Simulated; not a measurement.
# Si on BAs (110), part 3 of 3

Aim: for BAs, prepare the clean (110) slab, then find where and how strongly Si adsorbs.

DFT r2SCAN, scalar-relativistic, plane waves, PAW.

## 7. Si put at a hollow (nearest As) site

input.yaml

```yaml
crystal:
  lattice:
    - [3.3826817416, 0.0, 0.0]
    - [0.0, 4.7838343962, 0.0]
    - [0.0, 0.0, 25.7653634832]
  atoms:
    - { symbol: B, position: [0.5, 0.5, 0.3299002556] }
    - { symbol: As, position: [0.0, 0.25, 0.3299002556] }
    - { symbol: B, position: [0.0, 0.0, 0.3955442305] }
    - { symbol: As, position: [0.5, 0.75, 0.3955442305] }
    - { symbol: B, position: [0.5, 0.4934532856, 0.461054807] }
    - { symbol: As, position: [0.0, 0.2460315951, 0.4616252428] }
    - { symbol: B, position: [0.0, -0.0003564295, 0.5282244796] }
    - { symbol: As, position: [0.5, 0.7532313039, 0.5268935077] }
    - { symbol: B, position: [0.5, 0.4381531598, 0.5783102238] }
    - { symbol: As, position: [0.0, 0.2308913894, 0.5997350335] }
    - { symbol: Si, position: [0.5, 0.9666453129, 0.6354418847], spin: 2.0 }
basis:
  ecutwfc: 500
kpoints:
  mp_grid: { grid: [8, 6, 1] }
hamiltonian:
  xc: r2scan
scf:
  occupations: { method: gaussian, width: 0.05 }
output:
  forces: true
  eigenvalues: true
  populations: true
  write_density: true
  write_potential: true
  elf: true
  volumetric_format: npy
magnetization:
  spin_polarized: true
relax:
  adjacent_minimum: "off"
  f_tol: 0.03
  max_steps: 70
  constraints: [{ sites: [0, 1, 2, 3] }]
efield:
  axis: 3
  dipole_correction: true
  ramp_width: 0.04
```

Run with:

```
$ dft run input.yaml --threads 4 --pin off --max-ram 10240MiB --backend cpu --events-out ev --progress --plain --runs-dir out
```

Standard output:

```text
Warning: RAYON_NUM_THREADS=4 ignored (pool sized by the plan → 4); use --threads N
Engine: dft, x86_64-unknown-linux-gnu
Pseudopotentials: kind: paw
Pseudopotential: B, paw, valence charge 3, recommended cutoff 500 eV (meta_gga), B.paw
Pseudopotential: As, paw, valence charge 15, recommended cutoff 500 eV (meta_gga), As.paw
Pseudopotential: Si, paw, valence charge 4, recommended cutoff 500 eV (meta_gga), Si.paw
Functional definition: r2SCAN
  parameter k0 = 0.174
  parameter k1 = 0.065
  parameter a1 = 4.9479
  exchange = r2scan_x(k0 = k0, k1 = k1, a1 = a1)
  correlation = r2scan_c
Crystal: 11 atoms, lattice volume = 416.940 Å³
Basis set: ecut = 500 eV, 10605 PW (Γ), exchange–correlation on 100×144×768 points (64 copies of the dense FFT grid, shifted against one another)
Bands: 59, of which v1, the nominal top of the filled ones, is band 47 counted from 1 (46 counted from 0)
Symmetry: 2 space group operations
k-points: 20 of 48 (time reversal used)
Non-local potential: B, projectors of the file, l = 0: 2, l = 1: 2, l = 2: 1
Non-local potential: As, projectors of the file, l = 0: 2, l = 1: 2, l = 2: 3, l = 3: 1
Non-local potential: Si, projectors of the file, l = 0: 2, l = 1: 2, l = 2: 2
PAW form: soft (Blöchl's): semilocal exchange-correlation on the pseudo side does not see the compensation charge
PAW frozen core: B, regenerated for the run's functional (the file was generated under x = pbe(κ = 0.804, μ = 0.2195149727645171), c = pbe(β = 0.06672455060314922))
PAW frozen core: As, regenerated for the run's functional (the file was generated under x = pbe(κ = 0.804, μ = 0.2195149727645171), c = pbe(β = 0.06672455060314922))
PAW frozen core: Si, regenerated for the run's functional (the file was generated under x = pbe(κ = 0.804, μ = 0.2195149727645171), c = pbe(β = 0.06672455060314922))
PAW one-centre angular grid: B, 302 points (default); XC on 160 Gauss nodes
PAW one-centre angular grid: As, 590 points (default); XC on 160 Gauss nodes
PAW one-centre angular grid: Si, 302 points (default); XC on 160 Gauss nodes
Initial density: superposition of atomic densities (neutral atoms: chi_scale 0, normalization atom)
Starting moments: Σ|m| = 2 μB on 1 of 11 sites
Initial wavefunctions: pseudopotential atomic-orbital guess
Functional: x = r2scan, c = r2scan; τ floored in thin density (d = 2e-4 eV/Å³)
SCF iter   1: F=—  HF=-25738.956790 eV  |F-HF|=—  |Δ(HF+E_count)|=         —  Δρ=2.04e-2 (↑2.04e-2 ↓1.83e-2)  dr2=1.38e1  dr2_τ=1.71e-1  dr2_m=1.56e-1  M=0.858 μB ∫|m|=0.967 μB  β_m=0.30  ethr=3.10e-3  p=0.000 e·Å  D=5.98e-8 V/Å  ΔV_dip=-0.00 eV  dr2_dipole=3.09e0  V_vac-E_F(+/−)=6.21/6.21 eV  ⟨swp⟩=8.0  Hψ=10095  notcnv=0  defer=13
efield: sawtooth ramp at fractional position 0.9627 (placed from the atoms, in the widest stretch of the axis that holds none; the zero of the levels goes with the place), width 0.0400; the density the first Hamiltonian is built on has a dipole p = 0.000 e·Å; the dipole correction subtracts the counter field D = 5.98e-8 V/Å, which shifts the + side's vacuum level by -0.00 eV against the − side's; the planar-averaged density in the ramp window peaks in size at 4.5e-7 e/Å³
preconditioner: auto → LDOS  [metal: Δε(μ)=0.009 eV  Ē_g=10.317 eV  σ=0.050 eV  W_gap=0.10  n_scr=60 (ndim 8)  ℏωp=12.1 eV  f_vac=0.564  D(μ)=4.64/eV (n_scr^D=20)]
spin=Collinear: LDOS preconditioning applied to the charge; magnetization (m = ρ↑ − ρ↓) channel mixes plain (no charge-response kernel on spin).
SCF iter   2: F=—  HF=-25738.377676 eV  |F-HF|=—  |Δ(HF+E_count)|=   5.79e-1  Δρ=1.38e-2 (↑1.38e-2 ↓1.23e-2)  dr2=5.65e0  dr2_τ=2.27e-3  dr2_m=8.63e-2  M=0.888 μB ∫|m|=0.987 μB  β_m=0.30  ethr=3.10e-3  p=0.020 e·Å  D=8.51e-3 V/Å  ΔV_dip=-0.22 eV  dr2_dipole=9.40e-1  V_vac-E_F(+/−)=5.73/5.95 eV  ⟨swp⟩=3.1  Hψ=3495  notcnv=0  defer=188  κ⁻¹=1.0e0(r=1)
[... 41 lines left out ...]
SCF converged after 2 iterations
Stability not checked: this state was not tested for a lower state beside it, because the mixer in use, unlike msr1, does not test its closes by its own steps (another_mixer; see scf.mixing.algorithm and scf.lower_state_search)
Magnetization: 0.0004 μB (47.0002 up, 46.9998 down)
Absolute magnetization: 0.0006 μB (∫|ρ↑−ρ↓|, with the PAW one-centre terms)
Spin contamination: 0.0000 ħ² per cell (⟨S²⟩ above its minimum at these occupations)
Per-site moments (μB) at R_I (Å): [(0.00013720556570797523, 0.8544776861332339), (8.690018021089664e-6, 0.8544776861332339), (2.23798246187917e-5, 0.8513123892765239), (-4.6229177618664173e-7, 0.8544776861332339), (2.1132526932171308e-5, 0.8498092002139551), (1.0674199725494127e-5, 0.8498092002139551), (4.6108262008642285e-7, 0.851757796909603), (4.131004430322749e-6, 0.8572430491097507), (-4.336755090218276e-7, 0.8524565221764981), (4.824648209996357e-6, 0.8630786424990449), (1.0146604318447213e-6, 0.8524565221764981)]
Free energy (F): -25740.538591 eV
Harris-Foulkes:  -25740.538591 eV  (|F-HF|=2.69e-10)
Internal energy: -25740.533767 eV  (E = F + TS)
E sigma→0 (E₀):  -25740.536179 eV
Entropy (-TS):   -0.004825 eV (-0.439 meV/atom)
Fermi energy:    0.611404 eV
Dipole field:    D = 0.004517 V/Å  (p = 0.010409 e·Å, saw-weighted, corrected)
Work function:   Φ+ = 5.1425 eV   Φ− = 5.2589 eV
Levels:          The Fermi level and band energies are counted from a zero that moves with the ramp; work functions are not
--- Per-component energies (eV) ---
  E_band       = -2029.841916
  E_kinetic    = 780.867958
  E_local      = -99305.302109  (includes V_loc(G=0)·N_el)
  E_nonlocal   = -3262.577960
  E_hartree    = 49657.900737
  E_xc         = -571.839732
  E_vxc        = -667.449682  (∫ρ·V_xc dr)
  E_paw        = -10162.892546  (= ΣΔE_a)
  E_vpaw       = 1075.107967  (= ΣTr[D̂ρ^β])
  E_aug_tail   = -0.000029  (compensation charges beyond the density's cutoff)
  E_vtau       = 33.568467  (kinetic-family band-sum trace: ∫τ·v_τ [+ j·A + Jᵃ·Aᵃ] dr)
  E_efield     = 0.000024  (sawtooth field / dipole correction)
  E_vefield    = 0.141678  (∫n·V_field dr)
  E_ewald      = 37130.765573
  E_core_change = -7.455682  (= ΣΔE_core)
  E_smearing   = -0.004825  (= −TS)
  E_closure    = 0.000000  (closes the sum)
  Σ components = -25740.538591   (vs F -25740.538591, Δ=0.00e0)
--- Forces (eV/Å), atoms counted from 1 ---
  atom   1  B      0.00000000    -1.65167668     2.54290903
  atom   2  As     0.00000000     0.88691373    -1.88462254
  atom   3  B      0.00000000    -0.01177995     0.52293700
  atom   4  As     0.00000000     0.78191388    -1.18092340
  atom   5  B      0.00000000    -0.01136735     0.00131782
  atom   6  As     0.00000000    -0.00052080     0.00797837
  atom   7  B      0.00000000    -0.00276871    -0.01400475
  atom   8  As     0.00000000     0.00706704    -0.01251188
  atom   9  B      0.00000000    -0.00206958     0.00044408
  atom  10  As     0.00000000     0.00386883     0.00648314
  atom  11  Si     0.00000000     0.00042391     0.00999781
  max |Σ_I F_I| component: 4.69e-6 eV/Å
--- Band table (eV; the first three rows and the last of 40) ---
[... 4 lines left out ...]
--- Relaxed structure (8 steps of the walk, 8 accepted, 0 SCFs on fresh bases) ---
  F+E_penalty+E_count = -25740.53859149 eV   max|allowed force component| = 1.400e-2 eV/Å
  atoms:
    - { symbol: B, position: [0.5, 0.5, 0.3299002556] }
    - { symbol: As, position: [0.0, 0.25, 0.3299002556] }
    - { symbol: B, position: [0.0, 0.0, 0.3955442304999999] }
    - { symbol: As, position: [0.5, 0.75, 0.3955442304999999] }
    - { symbol: B, position: [0.5, 0.49317747624018815, 0.46103334995831885] }
    - { symbol: As, position: [0.0, 0.2472991184395613, 0.46117680383784015] }
    - { symbol: B, position: [0.0, 7.371121797533642e-5, 0.5268700809804697] }
    - { symbol: As, position: [0.5, 0.7470439176868274, 0.5264846825487313] }
    - { symbol: B, position: [0.5, 0.5048339414815197, 0.5953355233430405] }
    - { symbol: As, position: [0.0, 0.23362126316080717, 0.5955298361382073] }
    - { symbol: Si, position: [0.5, 0.8226581868671131, 0.6496582128052203] }
--- Löwdin populations: 11 sites ---
  site symbol       q [e]    m [muB]
     0      B      3.2530     0.0003
     1     As     14.7341     0.0000
     2      B      3.5377     0.0000
     3     As     14.3602    -0.0000
     4      B      3.5617     0.0000
     5     As     14.3608     0.0000
     6      B      3.5625    -0.0000
     7     As     14.3888     0.0000
     8      B      3.5897    -0.0000
     9     As     14.5959     0.0000
    10     Si      3.7463     0.0000
  spilling = 0.003290 (of n_electrons = 94.000000)
```

It took 27 min on 4 threads of Intel Xeon at 2.50GHz (Skylake/Cascade Lake), shared host; peak memory 2.5 GiB.

Step by step:

```
step  E - E(step 1) (eV/cell)  largest force component (eV/Å)
   1                   0.0000                          2.8178
   2                  -1.1059                          2.1457
   3                  -1.9140                          1.4799
   4                  -2.2691                          0.9382
   5                  -2.3527                          0.9038
   6                  -2.4237                          0.2561
   7                  -2.4309                          0.0994
   8                  -2.4326                          0.0140
```

Step 1 is the start.

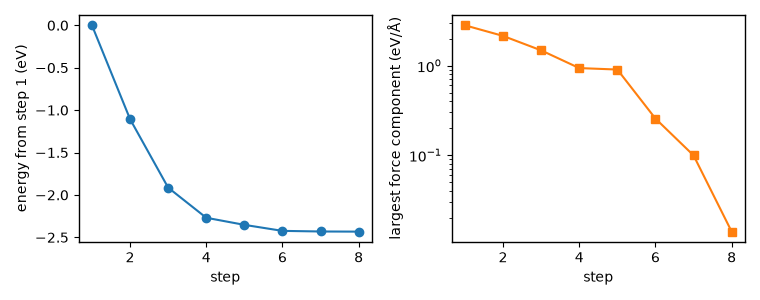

Energy and largest force along the relaxation.

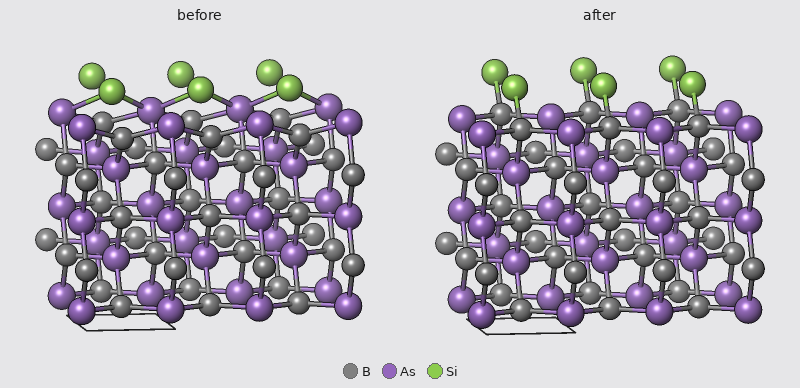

The structure before (left) and after (right) the relaxation, drawn at the same scale.

Read from this run: work function 5.14 eV (top face), 5.26 eV (bottom face); dipole along +c 0.010 e·Å per cell.

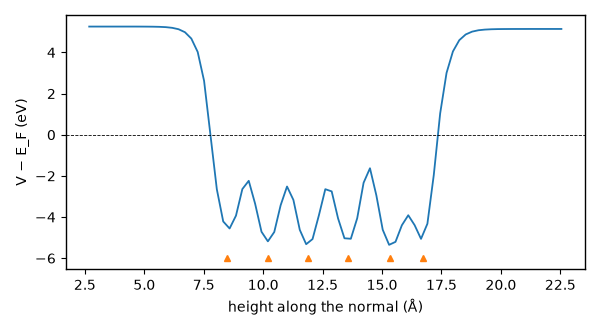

Plane-averaged electrostatic potential energy of an electron across the slab, counted from the Fermi level; triangles mark the atomic planes. The flat parts are the vacuum levels.

By site:

| atom | Löwdin electrons |
| --- | --- |
| B1 | 3.25 |
| As2 | 14.73 |
| B3 | 3.54 |
| As4 | 14.36 |
| B5 | 3.56 |
| As6 | 14.36 |
| B7 | 3.56 |
| As8 | 14.39 |
| B9 | 3.59 |
| As10 | 14.60 |
| Si11 | 3.75 |

The Löwdin counts miss 0.31 of the 94 electrons, which the atomic orbitals do not span, so they are no charges.

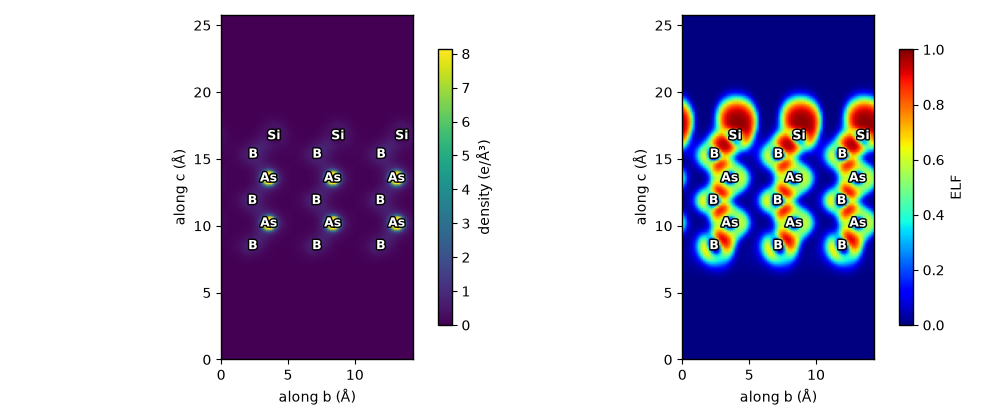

Density (left) and ELF (right) in a lattice plane of the grid's cell (edges 4.78 and 25.77 Å, at 0.500 of the third edge), which holds B and As and Si. Only atoms in the plane are labelled; the density scale stops at 8.13 e/Å³. Both are smooth fields of the valence electrons: close to the nuclei they are not physical.

The highest ELF values outside the cores: 0.99 beside Si, off the lines to its neighbours, 1.1 Å from Si; 0.95 on the B–Si line, 1.0 Å from B; 0.92 beside As, off the lines to its neighbours, 1.4 Å from As.

## 8. Si: energies by site

E_ads = E(slab + Si) − E(slab) − E(free Si), negative where bound. The free Si was computed alone in a box, spin-polarised where it has unpaired electrons: -634.399 eV. Places are fractions of a and b; there is one adsorbate per 16.2 Å². Heights count from the highest slab atom, and bonded means within 1.25 times the sum of covalent radii.

```csv
start,ends at,E_ads (eV),height (Å),shortest contact (Å),"Δφ, top (eV)",Δ dipole (e·Å),moment (μB)
"top (As) at (0.00, 0.23)","(0.00, 0.70), 4 bonded",-3.61,1.27,Si–B 2.29,n/a,+0.006,0.00
"hollow (nearest As) at (0.50, 0.97)","(0.50, 0.82), 1 bonded",-3.59,1.39,Si–B 2.07,n/a,-0.009,0.00
```

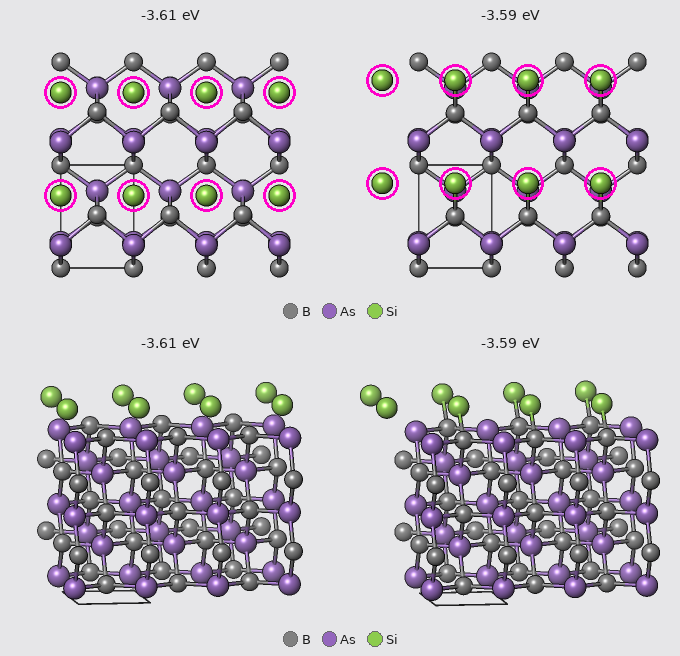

The relaxed ends in the table's order, from above (the anchoring atom ringed) and from the side. 3×2 surface cells are drawn, with atoms on the cell's edges repeated; the outline under the slab is one cell, and the vacuum is left out.

## 9. Outcome

What follows sums up all 3 parts.

```
                   quantity                                                           value
clean slab: gap on the mesh     0.24 eV (a mesh can miss band crossings, so it may be none)
clean slab: dipole along +c                                              0.020 e·Å per cell
             Si: lowest end  E_ads -3.61 eV, from the top (As) start, 4 bonded, 1.27 Å high
```

What this shows: Si binds with 3.61 eV at best, a strong chemical bond when counted from the free atom, not from the element's molecule or solid; the ends span 0.02 eV. On the way to the lowest end the anchoring atom slid 2.3 Å from where it was put. The surface itself gives way, with a slab atom moving 0.6 Å. It puts states into the slab's gap, which goes from 0.24 eV to 0.03 eV. A start on a symmetric site keeps its symmetry, so an end may be a saddle point and not a minimum.
